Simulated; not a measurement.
# ZnGa2S4 (P-42m): Ga_i (8-fold void), q = +3, part 2 of 2

Aim: the structure, spin and electronic states of Ga_i (8-fold void) in ZnGa2S4 (P-42m) with charge +3. The model is a cell of 56 host atoms with 1 Ga put in.

Plane-wave PAW DFT, PBEsol; relaxation and single points of a defect supercell at fixed charge in a uniform background.

So far: The starting structure; Geometry, PBEsol.

### Step 3. Single point on the relaxed structure

Level of this step: plane-wave PAW DFT, PBEsol; single point of a charged defect supercell on the structure relaxed with PBEsol.

This run also reports how far each state near the gap is spread.

The input, qp3.point/input.yaml:

```yaml
crystal:
  checkpoint: "../qp3.relax.run"
  host: checkpoint
total_charge: 3
basis:
  ecutwfc: 420
  xc_grid: 2
hamiltonian:
  xc: pbesol
kpoints:
  mp_grid: { grid: [1, 1, 1], shift: [0.25, 0.25, 0.25] }
scf:
  occupations: { method: fixed }
  max_iter: 60
output:
  forces: true
  eigenvalues: true
  charged_corrections:
    epsilon: [6.37, 6.37, 6.3]
    static_epsilon: [9.81, 9.81, 9.2]
    defect_position: [0.0, 1.0, 0.25]
  eigenstates: { localisation: true }
  populations: true
  band_densities: [{ bands: [v1, v1] }, { bands: [c1, c1] }]
  write_density: true
  write_potential: true
  volumetric_format: npy
checkpoint:
  read: "../qp3.relax.run"
  write: "../qp3.point.run"
  compress: false
  write_wavefunctions: false
  write_every: 100000
```

Launch:

```
$ dft run input.yaml --threads 4 --pin off --max-ram 6594MiB --backend cpu --events-out ev --progress --plain --runs-dir out
```

Numbers of over 12 decimals in the logs are rounded to 6 here.

The log of the run:

```text
[...]
crystal.checkpoint: the structure is that of <dir>, a `relax` run, at its step 7: its result, under pbesol at a charge of 3 e; 57 atoms read, 0 with a starting moment; crystal.structure_sha256 for this input is
[...]
Crystal: 57 atoms, lattice volume = 1133.260 Å³
Basis set: ecut = 420 eV, 22207 PW (Γ), exchange–correlation on 144×144×144 points (8 copies of the dense FFT grid, shifted against one another)
Bands: 310, of which v1, the nominal top of the filled ones, is band 253 counted from 1 (252 counted from 0)
Symmetry: 1 space group operations
[...]
k-points: 1
[...]
Stability of the state it starts from, as read at its close in the unpolarized treatment: not read negative (Ritz values of 1 − χ₀K, real part plus size of imaginary part, from 1.1 to 1.2, by its mixing steps under no symmetry)
[...]
SCF iter   1: F=—  HF=-118259.751964 eV  |F-HF|=—  |Δ(HF+E_count)|=         —  Δρ=2.19e-6  dr2=4.62e-8  ethr=4.05e-11  ⟨swp⟩=3.0  Hψ=763  notcnv=0
[...]
SCF iter   2: F=-118259.751964 eV  HF=-118259.751964 eV  |F-HF|=4.37e-11  |Δ(HF+E_count)|=   2.03e-8  Δρ=9.45e-7  dr2=1.18e-8  ethr=9.13e-12  ⟨swp⟩=7.0  Hψ=1827  notcnv=0
SCF 1 converged in 2 iterations: F = -118259.751964 eV  dr2 = 1.18e-8
[...]
SCF converged after 2 iterations
Free energy (F): -118259.751964 eV
[...]
Internal energy: -118259.751964 eV  (E = F + TS)
E sigma→0 (E₀):  -118259.751964 eV
Fermi energy:    5.913349 eV
[...]
--- Forces (eV/Å), atoms counted from 1 ---
  atom   1  Zn     0.00582601     0.00819331     0.00268520
  atom   2  Ga    -0.00077205    -0.00414525    -0.00083051
  atom   3  Ga    -0.00547515    -0.00038022    -0.00233415
  [... 1 atom left out ...]
  atom   5  S     -0.00514642    -0.00835534     0.00156793
  [... 10 atoms left out ...]
  atom  16  Ga     0.00103591     0.00574046     0.00343168
  [... 3 atoms left out ...]
  atom  20  S     -0.00446560     0.00259714    -0.01078448
  [... 10 atoms left out ...]
  atom  31  Ga    -0.00096278    -0.00398567    -0.00025553
  [... 3 atoms left out ...]
  atom  35  S      0.00435449    -0.00067769    -0.01057836
  [... 10 atoms left out ...]
  atom  46  S     -0.00107992    -0.00051288     0.00386604
  [... 10 atoms left out ...]
  atom  57  Ga     0.00498073     0.00537268     0.00256733
  max |Σ_I F_I| component: 2.22e-5 eV/Å
[...]
F Makov-Payne    = n/a  (the rows are of the electrons' constant alone; dft place-levels tells what screens the charge)
[...]
--- Band table (eV) ---
[...]
--- Löwdin populations: 57 sites ---
  site symbol       q [e]
     0     Zn     10.7047
     1     Ga     12.6781
     2     Ga     12.6780
  [... 1 atom left out ...]
     4      S      6.1694
  [... 10 atoms left out ...]
    15     Ga     12.6726
  [... 3 atoms left out ...]
    19      S      6.1660
  [... 10 atoms left out ...]
    30     Ga     12.6727
  [... 3 atoms left out ...]
    34      S      6.1661
  [... 10 atoms left out ...]
    45      S      6.1709
  [... 10 atoms left out ...]
    56     Ga     12.7594
  spilling = 0.006372 (of n_electrons = 506.000000)
--- Band densities, each state counted as filled ---
  window                                       electrons  max residual (eV)  cut levels
  bands: [v1, v1]                               2.000000             1.7e-9           0
  bands: [c1, c1]                               2.000000             5.2e-5           0
```

Wall time 12 s (4 threads of Intel Xeon Platinum 8488C (Sapphire Rapids), shared host); peak memory 2.1 GiB.

States next to the filling edge at the first k-point, on the run's own zero (eigenstates.tsv). The participation number counts the atoms that a state is spread over, of 57; bands count from 0.

```
spin  band  energy (eV)  occupation  participation  largest share on  share
both   247        5.520        2.00           15.9                S7   0.12
both   248        5.578        2.00            8.6               S54   0.31
both   249        5.607        2.00           17.8               S26   0.13
both   250        5.726        2.00           34.2               S47   0.06
both   251        5.836        2.00            9.2               S28   0.20
both   252        5.913        2.00            9.5               S56   0.16
both   253        8.127        0.00           26.4              Ga16   0.07
both   254        8.475        0.00           31.1               Ga2   0.07
both   255        8.751        0.00           35.3              Ga31   0.06
both   256        8.884        0.00           37.7               Ga2   0.06
both   257        8.904        0.00           39.1              Ga57   0.08
```

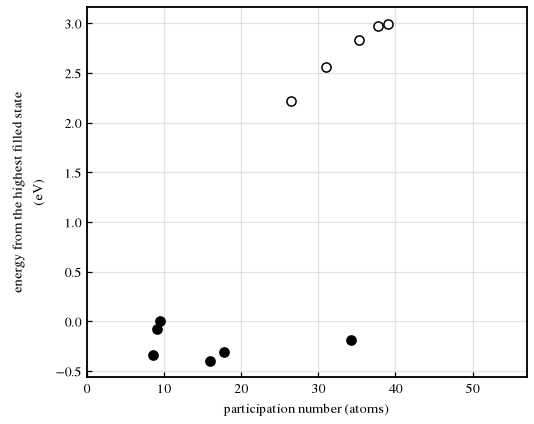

States next to the filling edge at the first k-point: energy against spread. Filled marks are occupied, open marks empty.

Under PBEsol at one point at (¼, ¼, ¼), the highest filled state is spread over 10 of 57 atoms, and the lowest empty one, 2.21 eV above it, is spread over 26 of 57 atoms.

Löwdin populations of the atoms near the centre, and their excess over far atoms of the same element, which can also hold differences between inequivalent host sites (the log counts sites from 0):

```
atom  distance from the centre (Å)  electrons  excess
Ga57                          0.01     12.759   0.026
 S35                          2.27      6.166  -0.149
  S5                          2.27      6.169  -0.146
 S20                          2.28      6.166  -0.149
 S46                          2.29      6.171  -0.145
Ga31                          2.90     12.673  -0.061
Ga16                          2.91     12.673  -0.061
 Ga2                          2.91     12.678  -0.055
```

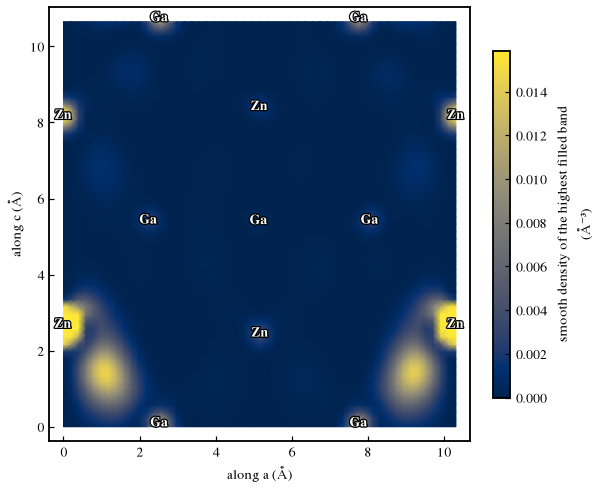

Smooth density of the highest filled band in the ac plane at fractional y = 1.000, through the centre, with atoms of Zn and Ga within 0.45 Å of it.

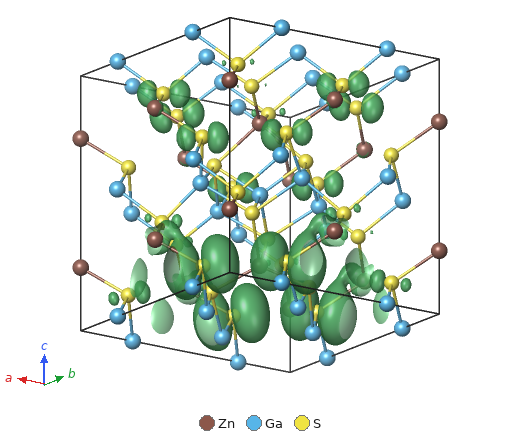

Surface of smooth density of the highest filled band = 0.0066 Å⁻³, which holds about 70 % of the integral of its size.

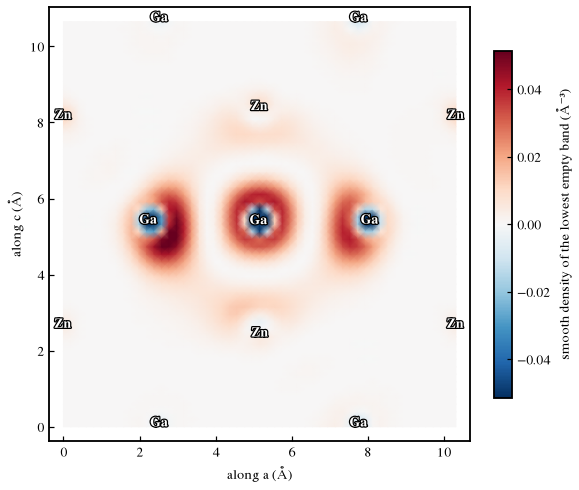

Smooth density of the lowest empty band in the ac plane at fractional y = 1.000, through the centre, with atoms of Zn and Ga within 0.45 Å of it.

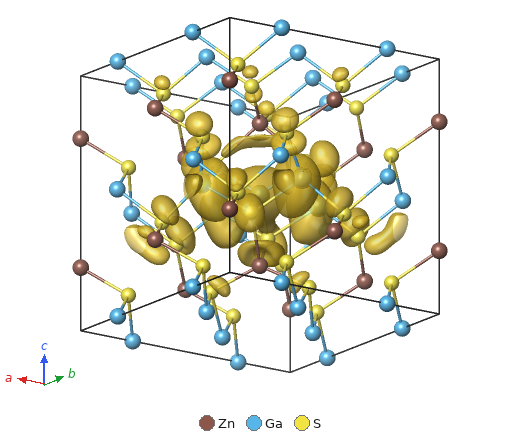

Surfaces of smooth density of the lowest empty band = ±0.0086 Å⁻³, which hold about 50 % of the integral of its size. The two colours are the two signs.

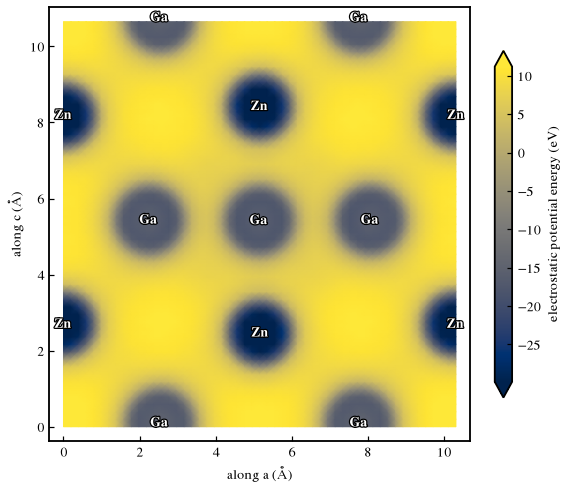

Electrostatic potential energy in the ac plane at fractional y = 1.000, through the centre, with atoms of Zn and Ga within 0.45 Å of it. With pseudopotentials it is smooth inside the atoms' cores, unlike the true potential.

### Step 4. A twin run

The first relaxation is repeated from another random start, with a change in its input.

The input, qp3.try2/input.yaml:

```yaml
crystal:
  lattice:
    - [5.15790127, 0.0, 0.0]
    - [0.0, 5.15790127, 0.0]
    - [0.0, 0.0, 5.32468089]
  atoms:
    - { symbol: Zn, position: [0.0, 0.0, 0.0] }
    - { symbol: Ga, position: [0.0, 0.5, 0.5] }
    - { symbol: Ga, position: [0.5, 0.0, 0.5] }
    - { symbol: S, position: [0.73454701, 0.73454701, 0.24007607] }
    - { symbol: S, position: [0.26545299, 0.26545299, 0.24007607] }
    - { symbol: S, position: [0.26545299, 0.73454701, 0.75992393] }
    - { symbol: S, position: [0.73454701, 0.26545299, 0.75992393] }
  supercell: [2, 2, 2]
  defects: [{ interstitial: { symbol: Ga, position: [0.0, 1.0, 0.25] } }]
total_charge: 3
basis:
  ecutwfc: 420
  xc_grid: 2
hamiltonian:
  xc: pbesol
kpoints:
  mp_grid: { grid: [1, 1, 1], shift: [0.25, 0.25, 0.25] }
scf:
  occupations: { method: fermi_dirac, width: 0.3 }
  max_iter: 60
output:
  forces: true
  charged_corrections:
    epsilon: [6.37, 6.37, 6.3]
    static_epsilon: [9.81, 9.81, 9.2]
    defect_position: [0.0, 1.0, 0.25]
relax:
  f_tol: 0.02
  max_steps: 40
  random_displacement: { amplitude: 0.05, seed: 8893 }
```

The log of the run:

```text
[...]
band count auto-derived: 337 (N_el = 506.0; filled up to band 253; 310 by the electrons, moments and atoms)
[...]
Crystal: 57 atoms, lattice volume = 1133.260 Å³
Basis set: ecut = 420 eV, 22207 PW (Γ), exchange–correlation on 144×144×144 points (8 copies of the dense FFT grid, shifted against one another)
Bands: 337, of which v1, the nominal top of the filled ones, is band 253 counted from 1 (252 counted from 0)
Symmetry: 1 space group operations
k-points: 1
[...]
SCF iter   1: F=—  HF=-118258.324569 eV  |F-HF|=—  |Δ(HF+E_count)|=         —  Δρ=2.05e-2  dr2=4.95e0  ethr=1.77e-3  ⟨swp⟩=6.0  Hψ=1328  notcnv=0
[...]
SCF iter   9: F=-118256.528630 eV  HF=-118256.528630 eV  |F-HF|=1.55e-7  |Δ(HF+E_count)|=   5.14e-6  Δρ=7.50e-6  dr2=6.03e-7  ethr=1.79e-9  ⟨swp⟩=4.0  Hψ=896  notcnv=0
SCF 1 converged in 9 iterations: F = -118256.528630 eV  dr2 = 6.03e-7
[...]
relax step   1: F+E_penalty+E_count = -118256.52862983 eV  Δ(F+E_penalty+E_count) = +0.000e0 eV  max|allowed force component| = 3.629e0 eV/Å  Δτ_max = 0.0000 Å  (9 SCF iters, dr2 threshold 1.00e-5 eV, accepted)
[...]
relax step   2: F+E_penalty+E_count = -118258.92470545 eV  Δ(F+E_penalty+E_count) = -2.396e0 eV  max|allowed force component| = 1.635e0 eV/Å  Δτ_max = 0.1976 Å  (6 SCF iters, dr2 threshold 1.00e-4 eV, accepted)
[...]
relax step   5: F+E_penalty+E_count = -118259.83160257 eV  Δ(F+E_penalty+E_count) = -4.629e-2 eV  max|allowed force component| = 7.554e-2 eV/Å  Δτ_max = 0.0388 Å  (8 SCF iters, accepted)
[...]
atom   3  Ga     0.00133598     0.00112293    -0.00104983
  [... 1 atom left out ...]
  atom   5  S     -0.00192663     0.00034361     0.00246142
  [... 2 atoms left out ...]
  atom   8  Zn     0.00493491     0.00607771     0.00700766
  [... 7 atoms left out ...]
  atom  16  Ga    -0.00318376     0.00242914    -0.00330996
  [... 3 atoms left out ...]
  atom  20  S     -0.00445085     0.00621001    -0.00633559
  [... 10 atoms left out ...]
  atom  31  Ga     0.00213801    -0.00106532    -0.00096076
  [... 3 atoms left out ...]
  atom  35  S      0.00048507     0.00341174     0.00181223
  [... 10 atoms left out ...]
  atom  46  S     -0.00618274    -0.00333729    -0.00208794
  [... 10 atoms left out ...]
  atom  57  Ga    -0.00637396    -0.00492759    -0.00668126
  max |Σ_I F_I| component: 8.65e-5 eV/Å
[...]
--- Band table (eV) ---
[...]
--- Relaxed structure (8 steps of the walk, 6 accepted, 0 SCFs on fresh bases) ---
  F+E_penalty+E_count = -118259.83571537 eV   max|allowed force component| = 1.399e-2 eV/Å
  atoms:
    - { symbol: Zn, position: [0.002046, 0.001696, -0.027709] }
    - { symbol: Ga, position: [0.000430, 0.282809, 0.250755] }
    - { symbol: Ga, position: [0.282997, 0.000109, 0.250765] }
    [... 1 atom left out ...]
    - { symbol: S, position: [0.128928, 0.128599, 0.128492] }
    [... 2 atoms left out ...]
    - { symbol: Zn, position: [0.000209, 0.000146, 0.530396] }
    [... 7 atoms left out ...]
    - { symbol: Ga, position: [0.000564, 0.718898, 0.250767] }
    [... 3 atoms left out ...]
    - { symbol: S, position: [0.128332, 0.872456, 0.373032] }
    [... 10 atoms left out ...]
    - { symbol: Ga, position: [0.719108, 1.1058561704381848e-5, 0.250674] }
    [... 3 atoms left out ...]
    - { symbol: S, position: [0.872784, 0.127887, 0.372767] }
    [... 10 atoms left out ...]
    - { symbol: S, position: [0.871926, 0.871501, 0.127665] }
    [... 10 atoms left out ...]
    - { symbol: Ga, position: [0.000441, 1.0242220093225347e-5, 0.249918] }
[key lines of the parts left out:]
SCF converged after 6 iterations
Free energy (F): -118259.835715 eV
Fermi energy:    7.163411 eV
```

Wall time 84 s (4 threads); peak memory 2.3 GiB.

The run converged with other settings, drawn as a test and not checked for convergence; the results below rest on the first set.

What was changed: wide smearing.

Its energy stands 0.084 eV below that of the sound run, in free energy, which holds the smearing's entropy term.

From the caveats of place-levels on the PBEsol run of this state at one point at (¼, ¼, ¼), each cut to its opening words:

- charge +3: how wide its charge is, is not read beside other atoms or cores, and a band state would take no correction
- charge +3: its alignment with the host at atomic sites is doubtful: the mean over the far sites moves by -0.0567 eV from their farther parts to their nearer, more than [...]

### Step 5. Outcome

| Quantity | Value |
| --- | --- |
| charge | +3 |
| total moment | none, the run has no spin polarisation |
| energy gained in the first finished relaxation of this state as set up | 3.79 eV, from the start as set up |
| largest displacement from the places given at the start | 0.34 Å |
| neighbours of Ga57 | S 2.28, S 2.28, S 2.28, S 2.28, Ga 2.90, Ga 2.90, Ga 2.92, Ga 2.92, Zn 2.96 Å |
| correction by place-levels, image charge and alignment (PBEsol) | 2.37 eV |
| highest filled state at the first k-point | spread over 10 of 57 atoms |
| lowest empty state at the first k-point | 2.21 eV above it, spread over 26 of 57 atoms |

At charge +3 the cell relaxes by 3.79 eV from its start (a figure that depends in part on that start) in its first finished relaxation; after the last one (PBEsol) atoms stand up to 0.34 Å from the places given at the start; at the first k-point the highest filled state is spread over 10 of 57 atoms and the lowest empty one lies 2.21 eV above it. place-levels (PBEsol) holds charge +3 at 0 μB, and puts (+3/+2) at 1.27 eV (no change of the lowest state) above the valence top, with a gap of 2.02 eV. The energy fell by 3.787 eV from the randomly displaced start; against the sites as typed, Ga3 ends farthest off, by 0.34 Å, once the mean shift is taken out. What this leaves open: one k-point off the zone centre stands for the whole zone; PBEsol makes the gap too small and tends to spread out bound carriers.

[Logs are printed without paths, hosts, clocks, repeated set-up lines and the standing remarks that a program may print on its own settings, such as how far it seeks lower states.]

[Hosts, paths, dates, database ids (printed as entryN), source tags and the programs' standing remarks are cut or masked in the printed files.]

[A defect's name tells the site on which it was built; relaxed atoms can leave that site.]

[For some hosts the program warned that the k-mesh of the response run may be too coarse for force constants and the static dielectric constant; such warnings are not shown here.]
